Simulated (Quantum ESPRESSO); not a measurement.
# Structure of ZnGeAs₂

ZnGeAs₂ in the tetragonal space group I4̄2d; a = 5.755 Å and c = 11.361 Å. This is the relaxed structure, by PBE in Quantum ESPRESSO.

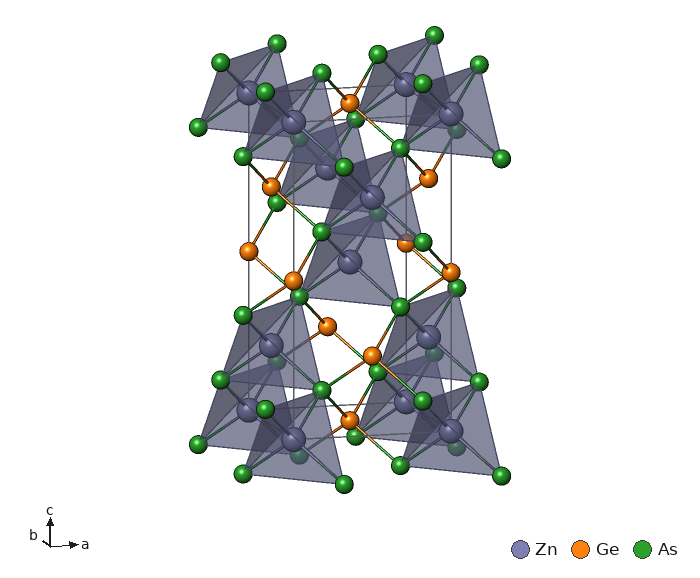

The Zn atoms sit inside the shaded polyhedra. The frame is the conventional cell. Atoms beyond the cell are drawn where they complete the neighbours of those inside.

Each Zn has four As neighbours, 2.48 Å away, at the corners of a regular tetrahedron. The ZnAs₄ tetrahedra share corners with one another. Each Ge is bound to four As. Each As is bound to two Ge and two Zn. The bonds link all atoms into one three-dimensional net.

With 4 formula units in a cell of 376.3 Å³ the density is 5.08 g/cm³.

Cost of the run (Quantum ESPRESSO's pw.x, cell relaxation, PBE, ZnGeAs2, 8 atoms, k-mesh 6×6×6, cutoff 884.4 eV): 26 min of wall time on 4 MPI ranks of Arm Neoverse V1, shared host.

[This study's Quantum ESPRESSO runs used version 7.5.]
